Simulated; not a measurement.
## Geometry relaxation, with input and output: TaO2 (part 1 of 2)

The run: geometry relaxation of TaO2 (6 atoms in the cell). Method and program: DFT PBE+D3(BJ), scalar-relativistic, plane waves, PAW, no spin polarisation.

The structure derives from a Materials Project entry. It belongs to a series of runs on one base structure; here: relaxed again under DFT PBE+D3(BJ), scalar-relativistic, plane waves, PAW. Figures and captions count atoms from 1; the log counts them from 0 in places.

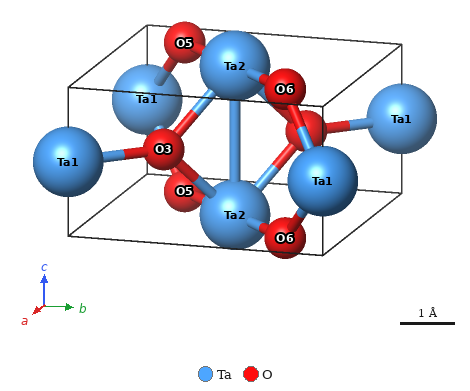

The structure as given in the input (ball-and-stick view of the cell of the calculation, seen slightly off an axis; atoms are numbered from 1 in the order of the input).

**Input**
```yaml
crystal:
  lattice:
    - [4.9960081838, 0.0, 0.0]
    - [0.0, 4.9960081838, 0.0]
    - [0.0, 0.0, 2.87757171]
  atoms:
    - { symbol: Ta, position: [0.0, 0.0, 0.5] }
    - { symbol: Ta, position: [0.5, 0.5, 0.0] }
    - { symbol: O, position: [0.7138184339, 0.2861815661, 0.5] }
    - { symbol: O, position: [0.2861815661, 0.7138184339, 0.5] }
    - { symbol: O, position: [0.2138184339, 0.2138184339, 0.0] }
    - { symbol: O, position: [0.7861815661, 0.7861815661, 0.0] }
basis:
  ecutwfc: 420
kpoints:
  mp_grid: { grid: [8, 8, 12] }
hamiltonian:
  xc: pbe
  dispersion: d3bj
scf:
  occupations: { method: gaussian, width: 0.1 }
output:
  forces: true
  stress: true
  eigenvalues: true
relax:
  adjacent_minimum: "off"
  f_tol: 0.005
  max_steps: 50
  cell: { stress_tol: 0.05 }
```

Run on 1 thread of Intel Xeon @ 2.70GHz, 189 GiB of memory available, shared host.

Launch command:
```bash
dft run input.yaml --threads 1 --pin off --max-ram 2560MiB --backend cpu --events-out ev --progress --plain --runs-dir out
```

**What the program printed**
```
Engine: dft, x86_64-unknown-linux-gnu
Pseudopotentials: kind: paw
Pseudopotential: Ta, paw, valence charge 13, recommended cutoff 420 eV (normal), Ta.paw
Pseudopotential: O, paw, valence charge 6, recommended cutoff 420 eV (normal), O.paw
Functional definition: PBE
  parameter kappa = 0.804
  parameter beta = 0.06672455060314922
  exchange = pbe_x(kappa = kappa, mu = beta*pi^2/3)
  correlation = pbe_c(beta = beta)
Crystal: 6 atoms, lattice volume = 71.824 Å³
Basis set: ecut = 420 eV, 1413 PW (Γ), exchange–correlation on 72×72×40 points (8 copies of the dense FFT grid, shifted against one another)
Bands: 31, of which v1, the nominal top of the filled ones, is band 25 counted from 1 (24 counted from 0)
Symmetry: 16 space group operations
Space group: P42/mnm (ITA 136), of the structure as read, at distance tolerance 4.2e-5 Å
k-points: 105 of 768
Non-local potential: Ta, projectors of the file, l = 0: 3, l = 1: 2, l = 2: 2, l = 3: 1
Non-local potential: O, projectors of the file, l = 0: 2, l = 1: 2, l = 2: 1
PAW form: soft (Blöchl's): semilocal exchange-correlation on the pseudo side does not see the compensation charge
PAW one-centre angular grid: Ta, 590 points (default); XC on 64 Gauss nodes
PAW one-centre angular grid: O, 110 points (default); XC on 64 Gauss nodes
Initial density: superposition of atomic densities (neutral atoms: chi_scale 0, normalization atom), corrected by the library's trained network
Initial wavefunctions: pseudopotential atomic-orbital guess
Functional: x = pbe(κ = 0.804, μ = 0.2195149727645171), c = pbe(β = 0.06672455060314922)
SCF iter   1: F=—  HF=-22141.218591 eV  |F-HF|=—  |Δ(HF+E_count)|=         —  Δρ=5.15e-3  dr2=1.08e-2  ethr=1.77e-3  ⟨swp⟩=5.5  Hψ=13776  notcnv=0  defer=3
preconditioner: auto → LDOS  [metal: Δε(μ)=0.024 eV  Ē_g=11.276 eV  σ=0.100 eV  W_gap=0.13  n_scr=22 (ndim 8)  ℏωp=25.5 eV  f_vac=0.040  D(μ)=3.36/eV (n_scr^D=38)  β→1.0]
SCF iter   2: F=—  HF=-22141.217334 eV  |F-HF|=—  |Δ(HF+E_count)|=   1.26e-3  Δρ=1.48e-3  dr2=7.44e-4  ethr=2.16e-5  ⟨swp⟩=2.6  Hψ=6738  notcnv=0  defer=3
SCF iter   3: F=—  HF=-22141.217280 eV  |F-HF|=—  |Δ(HF+E_count)|=   5.45e-5  Δρ=3.81e-4  dr2=8.11e-5  ethr=1.49e-6  ⟨swp⟩=2.0  Hψ=5273  notcnv=0  defer=3
SCF iter   4: F=—  HF=-22141.217271 eV  |F-HF|=—  |Δ(HF+E_count)|=   8.41e-6  Δρ=1.38e-4  dr2=8.36e-6  ethr=1.62e-7  ⟨swp⟩=2.0  Hψ=4913  notcnv=0  defer=3
SCF iter   5: F=—  HF=-22141.217270 eV  |F-HF|=—  |Δ(HF+E_count)|=   1.09e-6  Δρ=2.83e-5  dr2=2.84e-7  ethr=1.67e-8  ⟨swp⟩=2.0  Hψ=4588  notcnv=0  defer=3
SCF iter   6: F=-22141.217271 eV  HF=-22141.217270 eV  |F-HF|=8.52e-9  |Δ(HF+E_count)|=   3.71e-7  Δρ=6.78e-6  dr2=1.82e-8  ethr=2.00e-10  ⟨swp⟩=9.2  Hψ=14335  notcnv=0
SCF 1 converged in 6 iterations: F = -22141.217271 eV  dr2 = 1.82e-8
  greatest PAW one-centre occupation: 0.999 electrons in one spin orbital (limit 2), on the Ta atom at site 0 (counted from 0), in its partial waves of l = 0
relax step   1: F+E_penalty+E_count = -22141.21727051 eV  Δ(F+E_penalty+E_count) = +0.000e0 eV  max|allowed force component| = 1.357e-3 eV/Å  Δτ_max = 0.0000 Å  P = -3.384 GPa  Ω = 71.824 Å³  (6 SCF iters, dr2 threshold 1.00e-7 eV, accepted)
Crystal: 6 atoms, lattice volume = 70.690 Å³
Initial density: handed on by an earlier stage of this run
Initial wavefunctions: those handed on with the density
iter 1 solved again at ethr=7.70e-6 eV; its pass at ethr=3.10e-3 eV (dr2=3.85e-3 eV) is discarded
SCF iter   1: F=—  HF=-22141.232590 eV  |F-HF|=—  |Δ(HF+E_count)|=         —  Δρ=2.49e-3  dr2=4.14e-3  ethr=7.70e-6  ⟨swp⟩=1.3  Hψ=18369  notcnv=0
preconditioner: auto → LDOS  [metal: Δε(μ)=0.023 eV  Ē_g=11.381 eV  σ=0.100 eV  W_gap=0.13  n_scr=22 (ndim 8)  ℏωp=25.8 eV  f_vac=0.038  D(μ)=3.22/eV (n_scr^D=38)  β→1.0]
SCF iter   2: F=—  HF=-22141.231394 eV  |F-HF|=—  |Δ(HF+E_count)|=   1.20e-3  Δρ=1.84e-3  dr2=1.41e-3  ethr=7.70e-6  ⟨swp⟩=2.0  Hψ=5107  notcnv=0
SCF iter   3: F=—  HF=-22141.231158 eV  |F-HF|=—  |Δ(HF+E_count)|=   2.35e-4  Δρ=3.29e-4  dr2=5.65e-5  ethr=2.82e-6  ⟨swp⟩=2.0  Hψ=4974  notcnv=0
SCF iter   4: F=—  HF=-22141.231139 eV  |F-HF|=—  |Δ(HF+E_count)|=   1.93e-5  Δρ=6.82e-5  dr2=3.53e-6  ethr=1.13e-7  ⟨swp⟩=2.0  Hψ=4897  notcnv=0
SCF iter   5: F=-22141.231140 eV  HF=-22141.231140 eV  |F-HF|=3.40e-8  |Δ(HF+E_count)|=   1.33e-6  Δρ=1.01e-5  dr2=3.72e-8  ethr=1.20e-9  ⟨swp⟩=7.3  Hψ=15960  notcnv=0
SCF 2 converged in 5 iterations: F = -22141.231140 eV  dr2 = 3.72e-8
  greatest PAW one-centre occupation: 0.999 electrons in one spin orbital (limit 2), on the Ta atom at site 1 (counted from 0), in its partial waves of l = 0
relax step   2: F+E_penalty+E_count = -22141.23114050 eV  Δ(F+E_penalty+E_count) = -1.387e-2 eV  max|allowed force component| = 2.320e-2 eV/Å  Δτ_max = 0.0025 Å  P = +0.825 GPa  Ω = 70.690 Å³  energy of the carried Pulay correction = +4.818e-3 eV  (5 SCF iters, dr2 threshold 6.00e-7 eV, accepted)
Crystal: 6 atoms, lattice volume = 70.907 Å³
iter 1 solved again at ethr=5.50e-7 eV; its pass at ethr=3.10e-3 eV (dr2=2.75e-4 eV) is discarded
SCF iter   1: F=—  HF=-22141.231127 eV  |F-HF|=—  |Δ(HF+E_count)|=         —  Δρ=6.49e-4  dr2=2.87e-4  ethr=5.50e-7  ⟨swp⟩=2.7  Hψ=17987  notcnv=0
preconditioner: auto → LDOS  [metal: Δε(μ)=0.029 eV  Ē_g=11.362 eV  σ=0.100 eV  W_gap=0.16  n_scr=22 (ndim 8)  ℏωp=25.7 eV  f_vac=0.041  D(μ)=3.31/eV (n_scr^D=38)  β→1.0]
SCF iter   2: F=—  HF=-22141.231013 eV  |F-HF|=—  |Δ(HF+E_count)|=   1.14e-4  Δρ=4.28e-4  dr2=8.06e-5  ethr=5.50e-7  ⟨swp⟩=2.0  Hψ=5349  notcnv=0
SCF iter   3: F=—  HF=-22141.231003 eV  |F-HF|=—  |Δ(HF+E_count)|=   1.03e-5  Δρ=9.62e-5  dr2=4.09e-6  ethr=1.61e-7  ⟨swp⟩=2.0  Hψ=4987  notcnv=0
SCF iter   4: F=-22141.231004 eV  HF=-22141.231004 eV  |F-HF|=2.30e-8  |Δ(HF+E_count)|=   4.95e-7  Δρ=2.48e-5  dr2=3.61e-7  ethr=1.20e-9  ⟨swp⟩=6.9  Hψ=14241  notcnv=0
SCF 3 converged in 4 iterations: F = -22141.231004 eV  dr2 = 3.61e-7
relax step   3: F+E_penalty+E_count = -22141.23100368 eV  Δ(F+E_penalty+E_count) = +1.368e-4 eV  max|allowed force component| = 8.829e-3 eV/Å  Δτ_max = 0.0009 Å  P = -0.001 GPa  Ω = 70.907 Å³  energy of the carried Pulay correction = +3.886e-3 eV  (4 SCF iters, dr2 threshold 6.00e-7 eV, accepted)
Crystal: 6 atoms, lattice volume = 70.905 Å³
iter 1 solved again at ethr=2.89e-9 eV; its pass at ethr=3.10e-3 eV (dr2=1.45e-6 eV) is discarded
SCF iter   1: F=—  HF=-22141.231051 eV  |F-HF|=—  |Δ(HF+E_count)|=         —  Δρ=6.92e-5  dr2=1.60e-6  ethr=2.89e-9  ⟨swp⟩=2.7  Hψ=18043  notcnv=0
preconditioner: auto → LDOS  [metal: Δε(μ)=0.035 eV  Ē_g=11.360 eV  σ=0.100 eV  W_gap=0.20  n_scr=22 (ndim 8)  ℏωp=25.7 eV  f_vac=0.040  D(μ)=3.29/eV (n_scr^D=38)  β→1.0]
SCF iter   2: F=—  HF=-22141.231027 eV  |F-HF|=—  |Δ(HF+E_count)|=   2.40e-5  Δρ=1.53e-5  dr2=8.27e-8  ethr=2.89e-9  ⟨swp⟩=2.0  Hψ=5640  notcnv=0
SCF iter   3: F=—  HF=-22141.231027 eV  |F-HF|=—  |Δ(HF+E_count)|=   1.09e-8  Δρ=4.99e-6  dr2=1.22e-8  ethr=9.74e-12  ⟨swp⟩=5.4  Hψ=13586  notcnv=0
SCF iter   4: F=-22141.231027 eV  HF=-22141.231027 eV  |F-HF|=7.28e-11  |Δ(HF+E_count)|=  2.07e-10  Δρ=1.47e-6  dr2=9.56e-10  ethr=9.74e-12  ⟨swp⟩=4.9  Hψ=11306  notcnv=0
SCF 4 converged in 4 iterations: F = -22141.231027 eV  dr2 = 9.56e-10
relax step   4: F+E_penalty+E_count = -22141.23102731 eV  Δ(F+E_penalty+E_count) = -2.364e-5 eV  max|allowed force component| = 6.238e-3 eV/Å  Δτ_max = 0.0004 Å  P = -0.000 GPa  Ω = 70.905 Å³  energy of the carried Pulay correction = +3.896e-3 eV  (4 SCF iters, dr2 threshold 4.87e-9 eV, accepted)
Crystal: 6 atoms, lattice volume = 70.901 Å³
iter 1 solved again at ethr=9.34e-9 eV; its pass at ethr=3.10e-3 eV (dr2=4.67e-6 eV) is discarded
SCF iter   1: F=—  HF=-22141.231083 eV  |F-HF|=—  |Δ(HF+E_count)|=         —  Δρ=1.19e-4  dr2=4.96e-6  ethr=9.34e-9  ⟨swp⟩=2.0  Hψ=17741  notcnv=0
preconditioner: auto → LDOS  [metal: Δε(μ)=0.034 eV  Ē_g=11.360 eV  σ=0.100 eV  W_gap=0.19  n_scr=22 (ndim 8)  ℏωp=25.7 eV  f_vac=0.040  D(μ)=3.28/eV (n_scr^D=38)  β→1.0]
SCF iter   2: F=—  HF=-22141.231057 eV  |F-HF|=—  |Δ(HF+E_count)|=   2.65e-5  Δρ=2.91e-5  dr2=2.68e-7  ethr=9.34e-9  ⟨swp⟩=2.0  Hψ=5014  notcnv=0
SCF iter   3: F=—  HF=-22141.231057 eV  |F-HF|=—  |Δ(HF+E_count)|=   6.74e-8  Δρ=8.26e-6  dr2=2.19e-8  ethr=5.35e-10  ⟨swp⟩=2.0  Hψ=5049  notcnv=0
SCF iter   4: F=-22141.231057 eV  HF=-22141.231057 eV  |F-HF|=1.08e-9  |Δ(HF+E_count)|=   1.02e-8  Δρ=2.48e-6  dr2=2.08e-9  ethr=4.86e-12  ⟨swp⟩=5.2  Hψ=12773  notcnv=0
SCF 5 converged in 4 iterations: F = -22141.231057 eV  dr2 = 2.08e-9
relax step   5: F+E_penalty+E_count = -22141.23105694 eV  Δ(F+E_penalty+E_count) = -2.963e-5 eV  max|allowed force component| = 3.323e-4 eV/Å  Δτ_max = 0.0007 Å  P = +0.004 GPa  Ω = 70.901 Å³  energy of the carried Pulay correction = +3.915e-3 eV  (4 SCF iters, dr2 threshold 2.43e-9 eV, accepted)
Initial wavefunctions: pseudopotential atomic-orbital guess (no wavefunctions were taken with the density)
iter 1 solved again at ethr=1.20e-8 eV; its pass at ethr=3.10e-3 eV (dr2=6.01e-6 eV) is discarded
SCF iter   1: F=—  HF=-22141.227415 eV  |F-HF|=—  |Δ(HF+E_count)|=         —  Δρ=1.13e-4  dr2=1.33e-6  ethr=1.20e-8  ⟨swp⟩=4.0  Hψ=24243  notcnv=0
SCF iter   2: F=—  HF=-22141.227391 eV  |F-HF|=—  |Δ(HF+E_count)|=   2.40e-5  Δρ=4.81e-5  dr2=1.01e-6  ethr=2.66e-9  ⟨swp⟩=2.0  Hψ=5056  notcnv=0
SCF iter   3: F=—  HF=-22141.227391 eV  |F-HF|=—  |Δ(HF+E_count)|=   2.64e-7  Δρ=7.74e-6  dr2=1.42e-8  ethr=2.02e-9  ⟨swp⟩=2.0  Hψ=4960  notcnv=0
SCF iter   4: F=—  HF=-22141.227391 eV  |F-HF|=—  |Δ(HF+E_count)|=   1.13e-9  Δρ=8.09e-7  dr2=1.95e-10  ethr=2.84e-11  ⟨swp⟩=2.0  Hψ=5028  notcnv=0
SCF iter   5: F=-22141.227391 eV  HF=-22141.227391 eV  |F-HF|=3.64e-12  |Δ(HF+E_count)|=  6.55e-11  Δρ=2.23e-7  dr2=2.57e-11  ethr=1.00e-12  ⟨swp⟩=5.3  Hψ=11666  notcnv=0
SCF 6 converged in 5 iterations: F = -22141.227391 eV  dr2 = 2.57e-11
relax step   6: F+E_penalty+E_count = -22141.22739109 eV  Δ(F+E_penalty+E_count) = +3.666e-3 eV  max|allowed force component| = 3.104e-4 eV/Å  Δτ_max = 0.0000 Å  P = -0.095 GPa  Ω = 70.901 Å³  stress off target by 9.55e-2 GPa  SCF on the basis re-selected at this cell (its energy is not comparable with the rows above)  (5 SCF iters)
basis re-selected at this cell: Δ(F+E_penalty+E_count) = +3.666e-3 eV, ΔP = -0.099 GPa vs the last step (what re-selecting the basis moved, of the pressure what is left beyond the Pulay correction that the steps carried, after the strain that the cell walked since its last selection, with what the two solves' SCF thresholds leave and, on support functions, any second-order correction that the steps lacked; it is no measure of the basis error at this ecutwfc). This SCF's stress stands 9.55e-2 GPa from its target on what of the cell is left free (relax.cell.stress_tol is 5.00e-2 GPa) and its largest allowed force component is 3.10e-4 eV/Å (relax.f_tol is 5.00e-3 eV/Å): not within both, so this SCF does not close the relaxation
Crystal: 6 atoms, lattice volume = 70.875 Å³
iter 1 solved again at ethr=5.13e-9 eV; its pass at ethr=3.10e-3 eV (dr2=2.56e-6 eV) is discarded
SCF iter   1: F=—  HF=-22141.227534 eV  |F-HF|=—  |Δ(HF+E_count)|=         —  Δρ=5.77e-5  dr2=2.09e-6  ethr=5.13e-9  ⟨swp⟩=2.0  Hψ=17755  notcnv=0
preconditioner: auto → LDOS  [metal: Δε(μ)=0.034 eV  Ē_g=11.363 eV  σ=0.100 eV  W_gap=0.19  n_scr=22 (ndim 8)  ℏωp=25.7 eV  f_vac=0.040  D(μ)=3.27/eV (n_scr^D=38)  β→1.0]
SCF iter   2: F=—  HF=-22141.227507 eV  |F-HF|=—  |Δ(HF+E_count)|=   2.72e-5  Δρ=4.01e-5  dr2=6.58e-7  ethr=4.17e-9  ⟨swp⟩=2.0  Hψ=5057  notcnv=0
SCF iter   3: F=—  HF=-22141.227507 eV  |F-HF|=—  |Δ(HF+E_count)|=   1.03e-7  Δρ=7.58e-6  dr2=2.93e-8  ethr=1.32e-9  ⟨swp⟩=2.0  Hψ=4989  notcnv=0
SCF iter   4: F=-22141.227507 eV  HF=-22141.227507 eV  |F-HF|=1.46e-10  |Δ(HF+E_count)|=   2.17e-9  Δρ=1.55e-6  dr2=1.70e-9  ethr=4.56e-11  ⟨swp⟩=4.0  Hψ=10734  notcnv=0
SCF 7 converged in 4 iterations: F = -22141.227507 eV  dr2 = 1.70e-9
relax step   7: F+E_penalty+E_count = -22141.22750713 eV  Δ(F+E_penalty+E_count) = -1.160e-4 eV  max|allowed force component| = 3.002e-7 eV/Å  Δτ_max = 0.0001 Å  P = -0.000 GPa  Ω = 70.875 Å³  energy of the carried Pulay correction = +1.083e-4 eV  (4 SCF iters, dr2 threshold 2.28e-8 eV, accepted)
iter 1 solved again at ethr=9.00e-9 eV; its pass at ethr=3.10e-3 eV (dr2=4.50e-6 eV) is discarded
SCF iter   1: F=—  HF=-22141.227371 eV  |F-HF|=—  |Δ(HF+E_count)|=         —  Δρ=5.77e-6  dr2=5.35e-9  ethr=9.00e-9  ⟨swp⟩=4.0  Hψ=24517  notcnv=0
SCF iter   2: F=—  HF=-22141.227344 eV  |F-HF|=—  |Δ(HF+E_count)|=   2.66e-5  Δρ=2.78e-6  dr2=2.56e-9  ethr=1.07e-11  ⟨swp⟩=3.0  Hψ=6997  notcnv=0
SCF iter   3: F=—  HF=-22141.227344 eV  |F-HF|=—  |Δ(HF+E_count)|=  2.55e-10  Δρ=7.54e-7  dr2=1.33e-10  ethr=5.13e-12  ⟨swp⟩=2.0  Hψ=4964  notcnv=0
SCF iter   4: F=-22141.227344 eV  HF=-22141.227344 eV  |F-HF|=3.64e-12  |Δ(HF+E_count)|=  1.13e-10  Δρ=1.42e-7  dr2=8.30e-12  ethr=1.00e-12  ⟨swp⟩=5.7  Hψ=12196  notcnv=0
SCF 8 converged in 4 iterations: F = -22141.227344 eV  dr2 = 8.30e-12
relax step   8: F+E_penalty+E_count = -22141.22734416 eV  Δ(F+E_penalty+E_count) = +1.630e-4 eV  max|allowed force component| = 1.812e-6 eV/Å  Δτ_max = 0.0000 Å  P = -0.002 GPa  Ω = 70.875 Å³  stress off target by 2.54e-3 GPa  SCF on the basis re-selected at this cell (its energy is not comparable with the rows above)  (4 SCF iters)
```

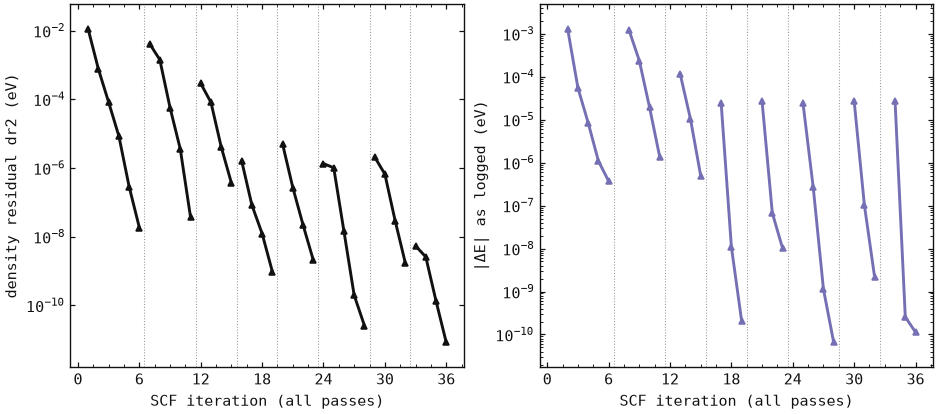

Convergence of the self-consistent field: density residual dr2 and size of the energy change against the SCF iteration. The dotted lines part the SCF passes of the relaxation: geometry steps, rejected trials and re-solves on a re-selected basis. The 8 passes take 4 to 6 iterations each, 36 in all.

Time and hardware: the PBE+D3(BJ) cell relaxation behind this (6 atoms in its input) needed 2.2 min (wall time) on one thread of Intel Xeon at 2.7 GHz. The machine was shared, so the time is rough. The program was a development build.
